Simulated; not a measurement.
## Molecular dynamics of C2H5BFN (part 1 of 3)

C2H5BFN, SMILES C=C(N)BF, computed with RKS BLYP-d3bjatm/6-31G*.

The geometry comes from this level: PBE0-D4/def2-TZVP. Figures and captions count atoms from 1; the log counts them from 0 in places.

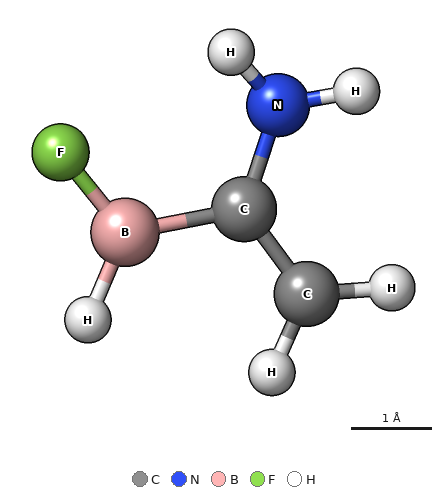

**Figure 1.** The starting structure (ball-and-stick view, seen at a tilt).

**Summary**

| quantity | value |
| --- | --- |
| outcome | finished |
| mean temperature over the second half | 308 K |
| trajectory | 50 steps, 100 fs |
| ensemble | nvt_nose_hoover |
| temperature in the input | 500 K |
| time step | 2 fs |
| potential energy (last step) | −7037.1091 eV |
| mean-field energy (last step) | −7036.7371 eV |
| dispersion energy (last step) | −0.3720 eV |
| SCF solution under orbital rotations (last step) | stable |
| largest force (length of the vector) (last step) | 3.450 eV/Å |
| dipole moment (last step) | 1.60 D |
| hardware | 2 threads of Arm Neoverse V2, 23 GiB of memory available, shared host |
| wall time | 58 s (CPU time 1.9 min) |
| peak memory | 0.16 GiB |

**Remarks**

So short a trajectory is not equilibrated. The temperature stays far from the 500 K of the thermostat over the second half: the run isn't equilibrated.

**Input file**
```yaml
crystal:
  periodic: [false, false, false]
  atoms:
    - {symbol: C, position_ang: [-1.006593, 0.963153, -0.032530]}
    - {symbol: C, position_ang: [-0.114633, -0.045557, -0.028459]}
    - {symbol: N, position_ang: [-0.429837, -1.373874, 0.160964]}
    - {symbol: B, position_ang: [1.360442, 0.338281, -0.287130]}
    - {symbol: F, position_ang: [2.296241, -0.604254, -0.214567]}
    - {symbol: H, position_ang: [-0.671749, 1.969557, -0.242887]}
    - {symbol: H, position_ang: [-2.066117, 0.819327, 0.159884]}
    - {symbol: H, position_ang: [0.323370, -1.980473, 0.435153]}
    - {symbol: H, position_ang: [-1.314475, -1.593673, 0.587150]}
    - {symbol: H, position_ang: [1.706351, 1.456314, -0.534478]}
basis:
  gaussian: {orbitals: "6-31G*"}
hamiltonian: {xc: {name: BLYP}, dispersion: d3bjatm}
md: {timestep: 2 fs, n_steps: 50, ensemble: nvt_nose_hoover, temperature: 500, initial_velocities: maxwell_boltzmann, seed: 755}
```

Run as:
```bash
dft run in.yaml --threads 2 --pin off --events-out ev --progress --plain --max-ram 4352MiB
```

**Log**
```
Functional definition: BLYP
  name "BLYP"
  cite "Becke, Phys. Rev. A 38, 3098 (1988) doi:10.1103/PhysRevA.38.3098"
  cite "Lee, Yang & Parr, Phys. Rev. B 37, 785 (1988) doi:10.1103/PhysRevB.37.785"
  parameter beta = 0.0042
  parameter a = 0.04918
  parameter b = 0.132
  parameter c = 0.2533
  parameter d = 0.349
  exchange = b88_x(beta = beta)
  correlation = lyp_c(a = a, b = b, c = c, d = d)
999 factors; their error is unknown
mean field evaluation 1: about -7027.7725 eV, gradient 6.5e1 eV
mean field evaluation 2: about -6999.6321 eV, gradient 1.1e2 eV
mean field evaluation 4: about -7036.6678 eV, gradient 1.4e1 eV
mean field evaluation 8: about -7037.1372 eV, gradient 2.2e-1 eV
mean field evaluation 16: about -7037.0697 eV, gradient 4.8e-4 eV
mean field -7037.06974238 eV, -258.6075431354 hartree, gradient 2.8e-5 eV, S^2 0.000000; 0 other end points of the search recorded, 0 dependent functions left out
the calculation of the forces begins
reference -7037.07000563 eV, -258.6075528095 hartree; 19, 19 occupied and 66, 66 virtual orbitals, 999 factors
md step     0: t =     0.00 fs  T =   500.0 K  F+E_penalty+E_count = -7037.44443862 eV  E_kin = 0.517040 eV  conserved = -7036.92739862 eV  (29 SCF iters)
these checks for a lower state are left out or cut short: starts, cluster_reference, orbital_swaps, neighbouring_geometries, increment
999 factors; their error is unknown
mean field -7036.91147642 eV, -258.6017269684 hartree, gradient 9.3e-6 eV, S^2 0.000000; 0 other end points of the search recorded, 0 dependent functions left out
the calculation of the forces begins
reference -7036.91173860 eV, -258.6017366034 hartree; 19, 19 occupied and 66, 66 virtual orbitals, 999 factors
md step     1: t =     2.00 fs  T =   394.1 K  F+E_penalty+E_count = -7037.28563892 eV  E_kin = 0.407544 eV  conserved = -7036.87810321 eV  (32 SCF iters, 5 dispersion substeps)
[... from here on the SCF iterations and repeated set-up lines of each step are left out, up to the last step ...]
md step     2: t =     4.00 fs  T =   330.5 K  F+E_penalty+E_count = -7037.25056139 eV  E_kin = 0.341757 eV  conserved = -7036.90887994 eV  (31 SCF iters, 5 dispersion substeps)
md step     3: t =     6.00 fs  T =   209.0 K  F+E_penalty+E_count = -7037.09798647 eV  E_kin = 0.216134 eV  conserved = -7036.88205122 eV  (32 SCF iters, 5 dispersion substeps)
md step     4: t =     8.00 fs  T =   217.4 K  F+E_penalty+E_count = -7037.11918453 eV  E_kin = 0.224787 eV  conserved = -7036.89479652 eV  (32 SCF iters, 5 dispersion substeps)
md step     5: t =    10.00 fs  T =   269.6 K  F+E_penalty+E_count = -7037.17259781 eV  E_kin = 0.278821 eV  conserved = -7036.89451908 eV  (31 SCF iters, 5 dispersion substeps)
md step     6: t =    12.00 fs  T =   284.1 K  F+E_penalty+E_count = -7037.18906927 eV  E_kin = 0.293770 eV  conserved = -7036.89653719 eV  (32 SCF iters, 5 dispersion substeps)
md step     7: t =    14.00 fs  T =   290.3 K  F+E_penalty+E_count = -7037.19860396 eV  E_kin = 0.300210 eV  conserved = -7036.90025036 eV  (32 SCF iters, 5 dispersion substeps)
md step     8: t =    16.00 fs  T =   278.3 K  F+E_penalty+E_count = -7037.18382457 eV  E_kin = 0.287759 eV  conserved = -7036.89863503 eV  (32 SCF iters, 5 dispersion substeps)
md step     9: t =    18.00 fs  T =   223.7 K  F+E_penalty+E_count = -7037.12109028 eV  E_kin = 0.231318 eV  conserved = -7036.89306583 eV  (32 SCF iters, 5 dispersion substeps)
md step    10: t =    20.00 fs  T =   219.8 K  F+E_penalty+E_count = -7037.13057210 eV  E_kin = 0.227331 eV  conserved = -7036.90727756 eV  (32 SCF iters, 5 dispersion substeps)
md step    11: t =    22.00 fs  T =   188.0 K  F+E_penalty+E_count = -7037.07784182 eV  E_kin = 0.194412 eV  conserved = -7036.88824616 eV  (32 SCF iters, 5 dispersion substeps)
md step    12: t =    24.00 fs  T =   213.3 K  F+E_penalty+E_count = -7037.11077334 eV  E_kin = 0.220559 eV  conserved = -7036.89590611 eV  (32 SCF iters, 5 dispersion substeps)
md step    13: t =    26.00 fs  T =   279.5 K  F+E_penalty+E_count = -7037.19097851 eV  E_kin = 0.289066 eV  conserved = -7036.90880072 eV  (32 SCF iters, 5 dispersion substeps)
md step    14: t =    28.00 fs  T =   272.5 K  F+E_penalty+E_count = -7037.15196582 eV  E_kin = 0.281770 eV  conserved = -7036.87853231 eV  (32 SCF iters, 5 dispersion substeps)
md step    15: t =    30.00 fs  T =   334.9 K  F+E_penalty+E_count = -7037.25846258 eV  E_kin = 0.346342 eV  conserved = -7036.92217118 eV  (32 SCF iters, 5 dispersion substeps)
md step    16: t =    32.00 fs  T =   223.8 K  F+E_penalty+E_count = -7037.10232580 eV  E_kin = 0.231429 eV  conserved = -7036.88261266 eV  (32 SCF iters, 5 dispersion substeps)
md step    17: t =    34.00 fs  T =   224.0 K  F+E_penalty+E_count = -7037.11691586 eV  E_kin = 0.231617 eV  conserved = -7036.89845732 eV  (32 SCF iters, 5 dispersion substeps)
md step    18: t =    36.00 fs  T =   258.1 K  F+E_penalty+E_count = -7037.15313293 eV  E_kin = 0.266878 eV  conserved = -7036.90108607 eV  (53 SCF iters, 5 dispersion substeps)
md step    19: t =    38.00 fs  T =   301.3 K  F+E_penalty+E_count = -7037.18859815 eV  E_kin = 0.311550 eV  conserved = -7036.89394299 eV  (32 SCF iters, 5 dispersion substeps)
md step    20: t =    40.00 fs  T =   394.8 K  F+E_penalty+E_count = -7037.30134907 eV  E_kin = 0.408303 eV  conserved = -7036.91263679 eV  (32 SCF iters, 5 dispersion substeps)
md step    21: t =    42.00 fs  T =   325.8 K  F+E_penalty+E_count = -7037.20613843 eV  E_kin = 0.336875 eV  conserved = -7036.89173267 eV  (32 SCF iters, 5 dispersion substeps)
md step    22: t =    44.00 fs  T =   284.6 K  F+E_penalty+E_count = -7037.17383268 eV  E_kin = 0.294283 eV  conserved = -7036.90455862 eV  (32 SCF iters, 5 dispersion substeps)
md step    23: t =    46.00 fs  T =   247.8 K  F+E_penalty+E_count = -7037.11003554 eV  E_kin = 0.256238 eV  conserved = -7036.88112970 eV  (32 SCF iters, 5 dispersion substeps)
md step    24: t =    48.00 fs  T =   285.5 K  F+E_penalty+E_count = -7037.16953908 eV  E_kin = 0.295275 eV  conserved = -7036.90405054 eV  (32 SCF iters, 5 dispersion substeps)
md step    25: t =    50.00 fs  T =   311.4 K  F+E_penalty+E_count = -7037.18603504 eV  E_kin = 0.322015 eV  conserved = -7036.89667618 eV  (31 SCF iters, 5 dispersion substeps)
md step    26: t =    52.00 fs  T =   310.7 K  F+E_penalty+E_count = -7037.18896746 eV  E_kin = 0.321267 eV  conserved = -7036.90346375 eV  (32 SCF iters, 5 dispersion substeps)
md step    27: t =    54.00 fs  T =   263.7 K  F+E_penalty+E_count = -7037.12523916 eV  E_kin = 0.272727 eV  conserved = -7036.89125410 eV  (32 SCF iters, 5 dispersion substeps)
md step    28: t =    56.00 fs  T =   272.6 K  F+E_penalty+E_count = -7037.15037120 eV  E_kin = 0.281889 eV  conserved = -7036.91012542 eV  (32 SCF iters, 5 dispersion substeps)
md step    29: t =    58.00 fs  T =   256.4 K  F+E_penalty+E_count = -7037.10502104 eV  E_kin = 0.265135 eV  conserved = -7036.88450774 eV  (31 SCF iters, 5 dispersion substeps)
md step    30: t =    60.00 fs  T =   347.6 K  F+E_penalty+E_count = -7037.21342010 eV  E_kin = 0.359430 eV  conserved = -7036.90215094 eV  (32 SCF iters, 5 dispersion substeps)
md step    31: t =    62.00 fs  T =   370.3 K  F+E_penalty+E_count = -7037.24895340 eV  E_kin = 0.382909 eV  conserved = -7036.91852602 eV  (31 SCF iters, 5 dispersion substeps)
md step    32: t =    64.00 fs  T =   280.1 K  F+E_penalty+E_count = -7037.11043720 eV  E_kin = 0.289598 eV  conserved = -7036.87733032 eV  (32 SCF iters, 5 dispersion substeps)
md step    33: t =    66.00 fs  T =   282.9 K  F+E_penalty+E_count = -7037.13849991 eV  E_kin = 0.292513 eV  conserved = -7036.90606222 eV  (31 SCF iters, 5 dispersion substeps)
md step    34: t =    68.00 fs  T =   198.6 K  F+E_penalty+E_count = -7037.01912619 eV  E_kin = 0.205367 eV  conserved = -7036.87700066 eV  (32 SCF iters, 5 dispersion substeps)
md step    35: t =    70.00 fs  T =   258.5 K  F+E_penalty+E_count = -7037.10091231 eV  E_kin = 0.267299 eV  conserved = -7036.89998436 eV  (32 SCF iters, 5 dispersion substeps)
md step    36: t =    72.00 fs  T =   292.0 K  F+E_penalty+E_count = -7037.11954056 eV  E_kin = 0.301954 eV  conserved = -7036.88784725 eV  (32 SCF iters, 5 dispersion substeps)
md step    37: t =    74.00 fs  T =   307.6 K  F+E_penalty+E_count = -7037.13480923 eV  E_kin = 0.318099 eV  conserved = -7036.89132062 eV  (32 SCF iters, 5 dispersion substeps)
md step    38: t =    76.00 fs  T =   330.1 K  F+E_penalty+E_count = -7037.15815203 eV  E_kin = 0.341302 eV  conserved = -7036.89619391 eV  (31 SCF iters, 5 dispersion substeps)
md step    39: t =    78.00 fs  T =   327.5 K  F+E_penalty+E_count = -7037.14554508 eV  E_kin = 0.338619 eV  conserved = -7036.89124763 eV  (31 SCF iters, 5 dispersion substeps)
md step    40: t =    80.00 fs  T =   325.9 K  F+E_penalty+E_count = -7037.13491032 eV  E_kin = 0.337000 eV  conserved = -7036.88727027 eV  (32 SCF iters, 5 dispersion substeps)
md step    41: t =    82.00 fs  T =   300.8 K  F+E_penalty+E_count = -7037.12911994 eV  E_kin = 0.311093 eV  conserved = -7036.91230614 eV  (32 SCF iters, 5 dispersion substeps)
md step    42: t =    84.00 fs  T =   197.9 K  F+E_penalty+E_count = -7036.97962913 eV  E_kin = 0.204627 eV  conserved = -7036.87327174 eV  (32 SCF iters, 5 dispersion substeps)
md step    43: t =    86.00 fs  T =   240.1 K  F+E_penalty+E_count = -7037.04409949 eV  E_kin = 0.248239 eV  conserved = -7036.89772712 eV  (32 SCF iters, 5 dispersion substeps)
md step    44: t =    88.00 fs  T =   287.9 K  F+E_penalty+E_count = -7037.07845725 eV  E_kin = 0.297759 eV  conserved = -7036.88699450 eV  (32 SCF iters, 5 dispersion substeps)
md step    45: t =    90.00 fs  T =   410.2 K  F+E_penalty+E_count = -7037.20701882 eV  E_kin = 0.424152 eV  conserved = -7036.89510177 eV  (32 SCF iters, 5 dispersion substeps)
md step    46: t =    92.00 fs  T =   470.8 K  F+E_penalty+E_count = -7037.27546682 eV  E_kin = 0.486872 eV  conserved = -7036.90834343 eV  (32 SCF iters, 5 dispersion substeps)
md step    47: t =    94.00 fs  T =   347.2 K  F+E_penalty+E_count = -7037.10239879 eV  E_kin = 0.359013 eV  conserved = -7036.87009318 eV  (32 SCF iters, 5 dispersion substeps)
md step    48: t =    96.00 fs  T =   332.6 K  F+E_penalty+E_count = -7037.10836493 eV  E_kin = 0.343978 eV  conserved = -7036.89689645 eV  (32 SCF iters, 5 dispersion substeps)
md step    49: t =    98.00 fs  T =   318.7 K  F+E_penalty+E_count = -7037.06985707 eV  E_kin = 0.329562 eV  conserved = -7036.87839030 eV  (32 SCF iters, 5 dispersion substeps)
these checks for a lower state are left out or cut short: starts, cluster_reference, orbital_swaps, neighbouring_geometries, increment
999 factors; their error is unknown
mean field -7036.73683364 eV, -258.5953089647 hartree, gradient 1.8e-5 eV, S^2 0.000000; 0 other end points of the search recorded, 0 dependent functions left out
the calculation of the forces begins
reference -7036.73709744 eV, -258.5953186591 hartree; 19, 19 occupied and 66, 66 virtual orbitals, 999 factors
999 factors; their error is unknown
mean field evaluation 416: about -7036.7368 eV, gradient 2.1e-3 eV
mean field -7036.73683364 eV, -258.5953089647 hartree, gradient 1.1e-5 eV, S^2 0.000000; 1 other end points of the search recorded, 0 dependent functions left out
the calculation of the forces begins
reference -7036.73709744 eV, -258.5953186591 hartree; 19, 19 occupied and 66, 66 virtual orbitals, 999 factors
md step    50: t =   100.00 fs  T =   360.8 K  F+E_penalty+E_count = -7037.10886624 eV  E_kin = 0.373100 eV  conserved = -7036.87971176 eV  (51 SCF iters, 5 dispersion substeps)
```

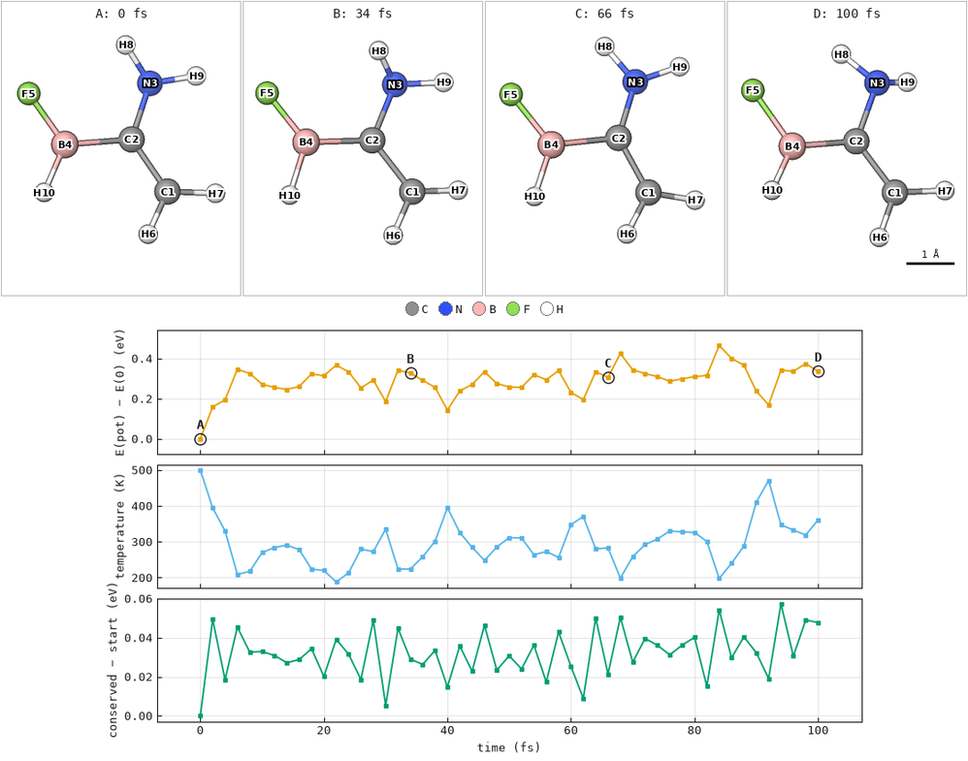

**Figure 2.** Frames of the molecular dynamics (ball-and-stick, seen at a tilt) above the curves, on which the letters mark them. The trajectory kept here has 51 frames over 100 fs. The temperature starts at 500 K, ranges from 188 to 500 K and averages 308 K over the second half. The potential energy ends 0.336 eV above its first value. The conserved quantity stays within 0.057 eV. After an unweighted best fit of the last frame on the first, the root-mean-square displacement is 0.18 Å, and N3 has moved furthest (0.37 Å).

```
Total energy: -7037.10913004 eV, -258.6089906051 hartree
Atom 0 at    -1.068761     0.953493    -0.079707 Å, force    -1.308314     0.507305    -0.039859 eV/Å
Atom 1 at    -0.112795    -0.019505    -0.070539 Å, force    -0.044657     1.001994     0.732397 eV/Å
Atom 2 at    -0.403145    -1.330631     0.293522 Å, force    -0.758278     0.506438     0.104458 eV/Å
Atom 3 at     1.374281     0.426204    -0.201745 Å, force     1.010769    -3.264197    -0.473745 eV/Å
Atom 4 at     2.312456    -0.693819    -0.261710 Å, force    -1.613178     2.408021     0.238427 eV/Å
Atom 5 at    -0.797991     2.015255    -0.262641 Å, force    -0.259249    -0.618245     0.061805 eV/Å
Atom 6 at    -2.176471     0.705135     0.114268 Å, force     1.455487     0.459108    -0.328074 eV/Å
Atom 7 at     0.373700    -1.903862     0.104957 Å, force     1.116622    -1.496041    -0.338944 eV/Å
Atom 8 at    -1.301452    -1.715110    -0.006683 Å, force     0.093164     0.012809     0.028364 eV/Å
Atom 9 at     1.773530     1.518600    -0.350687 Å, force     0.307636     0.482809     0.015170 eV/Å
Dipole moment:    -0.290218    -0.099920    -0.128743 e Å
```

**Trajectory as extended XYZ (Å, eV, eV/Å), 44 of the 51 frames kept, from step=0 to step=50**
```
10
Properties=species:S:1:pos:R:3:forces:R:3 step=0 time_fs=0.0 energy=-7037.44444 temperature=500.0
C    -1.0066    0.9632   -0.0325   -0.5087   0.5749   0.0228
C    -0.1146   -0.0456   -0.0285    0.7288   0.0155  -0.1108
N    -0.4298   -1.3739    0.1610   -0.0730  -0.3368  -0.3284
B     1.3604    0.3383   -0.2871   -0.3660   0.3765  -0.0470
F     2.2962   -0.6043   -0.2146    0.6010  -0.5467   0.0424
H    -0.6717    1.9696   -0.2429    0.0227   0.3242  -0.0690
H    -2.0661    0.8193    0.1599   -0.3475  -0.0037   0.0602
H     0.3234   -1.9805    0.4352    0.3991  -0.3746   0.1818
H    -1.3145   -1.5937    0.5871   -0.5155  -0.1745   0.2747
H     1.7064    1.4563   -0.5345    0.0589   0.1453  -0.0266
10
Properties=species:S:1:pos:R:3:forces:R:3 step=1 time_fs=2.0 energy=-7037.28564 temperature=394.1
C    -1.0173    0.9554   -0.0304    0.9102   0.8219  -0.2417
C    -0.1133   -0.0341   -0.0330    0.4249  -0.8950   0.0350
N    -0.4438   -1.3689    0.1644    2.4450  -0.9865  -0.3587
B     1.3741    0.3384   -0.2980   -0.9898  -0.0234   0.4055
F     2.3059   -0.6082   -0.2151    0.5639  -0.3118  -0.0800
H    -0.6952    1.9440   -0.2521    0.3372   1.0130  -0.2468
H    -2.0315    0.8606    0.1827   -2.0613  -0.4504   0.4266
H     0.3286   -1.9749    0.4963   -0.3996   0.4172  -0.3429
H    -1.2983   -1.6739    0.5446   -1.6925  -0.0105   0.6412
H     1.6509    1.4747   -0.4586    0.4620   0.4253  -0.2381
```
